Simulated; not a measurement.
# Zone-centre vibrations of MgO₂

MgO₂ in the trigonal space group R3̄m, with a = 3.169 Å and c = 10.370 Å. The modes were computed with PBEsol by linear response (a plane-wave cutoff of 420 eV and 9 × 9 × 9 k-points). Each line is drawn with a width of 8 cm⁻¹, chosen for the plot; the lines are those of transverse modes, and the longitudinal ones of polar modes lie higher.

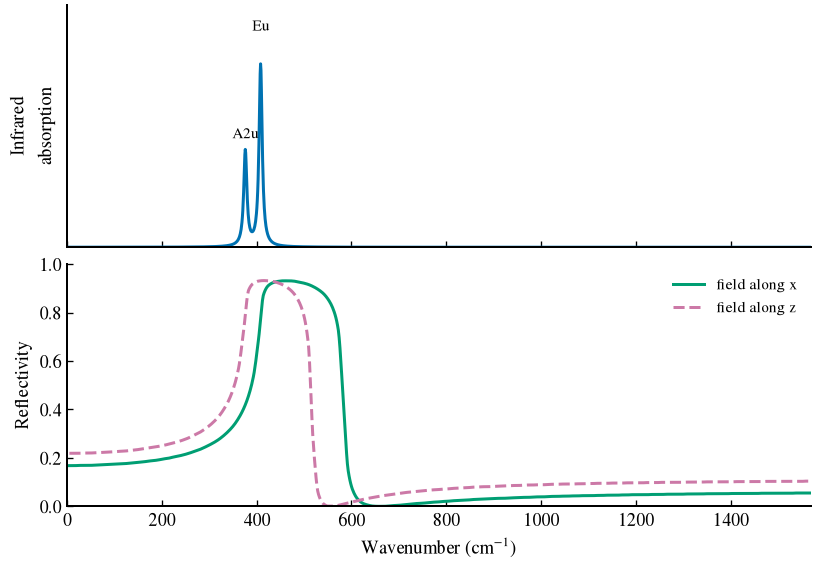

The primitive cell has three atoms, so there are 6 optical modes at the zone centre; they fall on four frequencies. The strongest infrared line is the Eu one at 408.4 cm⁻¹. With the field along x more than 80 % of the light is reflected from about 410 to 565 cm⁻¹: the reststrahlen band. The reflectivity treats each mode as an oscillator whose damping is assumed to be 2 % of its frequency.

| frequency (cm⁻¹) | modes | symmetry | infrared (strongest = 100) |
| --- | --- | --- | --- |
| 302.6 | 2 | Eg | 0 |
| 376.1 | 1 | A2u | 52 |
| 408.4 | 2 | Eu | 100 |
| 949.7 | 1 | A1g | 0 |

Whether MgO₂ takes this structure at room conditions isn't tested here.

Run time: 23 s on 4 threads of Arm Neoverse V2, shared host (DFPT phonons, PBEsol, MgO2, 3 atoms, k-mesh 9×9×9, cutoff 420 eV).
